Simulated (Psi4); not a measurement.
# HF (hydrogen fluoride) at TPSSh/cc-pVTZ

Aim: the vertical singlet–triplet gap of HF (hydrogen fluoride) at TPSSh/cc-pVTZ, from 2 runs. 

The calculation is run with Psi4 1.11.

**The experiment to reproduce.**

NIST CCCBDB quotes, for the gas: dipole moment 1.82 D.

The results are compared with them further down.

**1. The molecule**

The species is HF (2 atoms), meant as a singlet with charge 0. As SMILES, `F`. The coordinates come from a PBE0-D4/def2-TZVP relaxation.

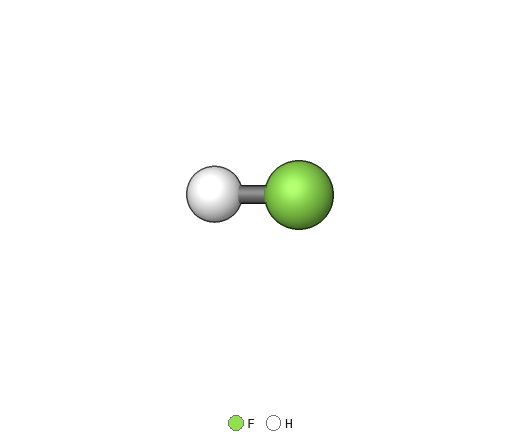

Viewed from a chosen angle; fluorine green, hydrogen white.

**2. Energy and forces at TPSSh/cc-pVTZ**

Input file input.in:

```
memory 1.6 GB

molecule system {
  0 1
  F     -0.390000     0.144600    -0.196400
  H      0.390000    -0.144600     0.196400
  symmetry c1
  no_reorient
  no_com
}

set basis cc-pVTZ
set puream true
set e_convergence 1e-09
set d_convergence 1e-08
set scf_type pk
set dft_radial_points 99
set dft_spherical_points 590

gradient("tpssh")
```

Started as:

```sh
$ psi4 input.in input.out -n 1
```

input.out:

```text
[...]
  Running in c1 symmetry.
[...]
  Nuclear repulsion =    5.176952311050555
[...]
  Multiplicity = 1
[...]
  Nalpha       = 5
  Nbeta        = 5
[...]
    Number of basis functions: 44
[...]
   @RKS iter   1:  -100.41914924630589   -1.85931e-01   1.00666e-02 DIIS/ADIIS
[...]
   @RKS iter   8:  -100.47502095679408   -1.06581e-12   1.77921e-09 DIIS
[...]
    Orbital Energies [Eh]
    ---------------------
    Doubly Occupied:
       1A    -24.578151     2A     -1.165128     3A     -0.515480
       4A     -0.374788     5A     -0.374788
[...]
  @RKS Final Energy:  -100.47502095679408
   => Energetics <=
    Nuclear Repulsion Energy =              5.1769523110505551
    One-Electron Energy =                -150.5936213840240612
    Two-Electron Energy =                  54.7391278987247816
    DFT Exchange-Correlation Energy =      -9.7974797825453486
    Empirical Dispersion Energy =           0.0000000000000000
    VV10 Nonlocal Energy =                  0.0000000000000000
    Total Energy =                       -100.4750209567940971
[...]
 Multipole Moments:
 ------------------------------------------------------------------------------------
     Multipole            Electronic (a.u.)      Nuclear  (a.u.)        Total (a.u.)
 ------------------------------------------------------------------------------------
 L = 1.  Multiply by 2.5417464519 to convert [e a0] to [Debye]
 Dipole X            :          6.4988513           -5.8959455            0.6029058
 Dipole Y            :         -2.4095741            2.1860352           -0.2235389
 Dipole Z            :          3.2727549           -2.9691377            0.3036172
 Magnitude           :                                                    0.7110896
[...]
  -Total Gradient:
     Atom            X                  Y                   Z
    ------   -----------------  -----------------  -----------------
       1        0.003893923573    -0.001443747048     0.001960939974
       2       -0.003893291132     0.001443512558    -0.001960621483
[...]
```

Wall time 16 s (1 thread of Intel Xeon at 2.50GHz (Skylake/Cascade Lake), shared host); peak memory 0.58 GiB.

**3. The triplet, same level**

Input file fh.xyz:

```xyz
2
FH
F     -0.390000     0.144600    -0.196400
H      0.390000    -0.144600     0.196400
```

Input file calc.py:

```python
import psi4

psi4.set_memory(1600000000)
psi4.set_num_threads(1)
psi4.core.set_output_file('fh.out', False)

with open('fh.xyz') as f:
    atoms = ''.join(f.readlines()[2:])
mol = psi4.geometry('0 3\n' + atoms + 'symmetry c1')

psi4.set_options({
    'basis': 'cc-pVTZ',
    'reference': 'uks',
    'puream': True,
    'e_convergence': 1e-09,
    'd_convergence': 1e-08,
    'scf_type': 'pk',
    'dft_radial_points': 99,
    'dft_spherical_points': 590,
    'maxiter': 100,
})

E, wfn = psi4.gradient('tpssh', molecule=mol, return_wfn=True)
psi4.oeprop(wfn, 'MULLIKEN_CHARGES', 'DIPOLE', 'QUADRUPOLE', title='TPSSH')
print('gradient / Eh bohr^-1')
print(E.np.round(6))
print(f'energy = {wfn.energy():.10f} Eh')
```

Started as:

```sh
$ python calc.py
```

fh.out, cut to the lines that bear on the results:

```text
[...]
  Running in c1 symmetry.
[...]
  Nuclear repulsion =    5.176952311050555
[...]
  Multiplicity = 3
[...]
  Nalpha       = 6
  Nbeta        = 4
[...]
    Number of basis functions: 44
[...]
   @UKS iter   1:  -100.09352472108355    1.39693e-01   4.08920e-03 ADIIS/DIIS
[...]
   @UKS iter   9:  -100.10452935771053   -2.27374e-13   2.76092e-09 DIIS
[...]
   @S^2 Observed:                2.001644917E+00
[...]
  @UKS Final Energy:  -100.10452935771053
   => Energetics <=
    Nuclear Repulsion Energy =              5.1769523110505551
    One-Electron Energy =                -148.1019859322115906
    Two-Electron Energy =                  52.4845478885593195
    DFT Exchange-Correlation Energy =      -9.6640436251087962
    Empirical Dispersion Energy =           0.0000000000000000
    VV10 Nonlocal Energy =                  0.0000000000000000
    Total Energy =                       -100.1045293577105326
[...]
  -Total Gradient:
     Atom            X                  Y                   Z
    ------   -----------------  -----------------  -----------------
       1        0.000000000000     0.000000000000     0.248384290684
       2       -0.000000000000     0.000000000000    -0.248383965298
[...]
 Multipole Moments:
 ------------------------------------------------------------------------------------
     Multipole            Electronic (a.u.)      Nuclear  (a.u.)        Total (a.u.)
 ------------------------------------------------------------------------------------
 L = 1.  Multiply by 2.5417464519 to convert [e a0] to [Debye]
 Dipole X            :         -0.0000000           -0.0000000           -0.0000000
 Dipole Y            :         -0.0000000            0.0000000           -0.0000000
 Dipole Z            :         -1.7882838            0.8627082           -0.9255756
 Magnitude           :                                                    0.9255756
 L = 2.  Multiply by 1.3450342976 to convert [e a0^2] to [Debye ang]
 Quadrupole XX       :         -5.3088747            0.0000000           -5.3088747
 Quadrupole XY       :         -0.3008677           -0.0000000           -0.3008677
[...]
  Mulliken Charges: (a.u.)
   Center  Symbol    Alpha    Beta     Spin     Total
       1     F     4.69445  3.77759  0.91687  0.52796
       2     H     1.30555  0.22241  1.08313 -0.52796
   Total alpha =  6.00000, Total beta =  4.00000, Total charge = -0.00000
```

On the terminal:

```text
gradient / Eh bohr^-1
[[ 0.        0.        0.248384]
 [-0.        0.       -0.248384]]
energy = -100.1045293577 Eh
```

It took 27 s on 1 thread of Intel Xeon at 2.50GHz (Skylake/Cascade Lake), shared host; peak memory 0.59 GiB.

**4. Summary of results**

At TPSSh/cc-pVTZ:

| quantity | value |
| --- | --- |
| singlet: total energy | -100.47502 Eh |
| singlet: dipole moment | 1.81 D |
| singlet: HOMO energy | -10.20 eV |
| singlet: LUMO energy | 0.77 eV |
| singlet: HOMO–LUMO gap | 10.97 eV |
| singlet: largest force on an atom | 0.236 eV/Å |
| triplet: total energy | -100.10453 Eh |
| triplet: dipole moment | 2.35 D |
| triplet: HOMO energy (highest over α and β) | -2.44 eV |
| triplet: ⟨S²⟩ | 2.002 |
| triplet: largest force on an atom | 12.772 eV/Å |
| vertical energy of the triplet above the singlet | 10.082 eV |

In words: At this shape the triplet lies 10.08 eV (973 kJ/mol) above the singlet. At TPSSh/cc-pVTZ: The measured dipole moment is 1.82 D (NIST CCCBDB); the computed value is 0.01 D (0.7 %) too low.
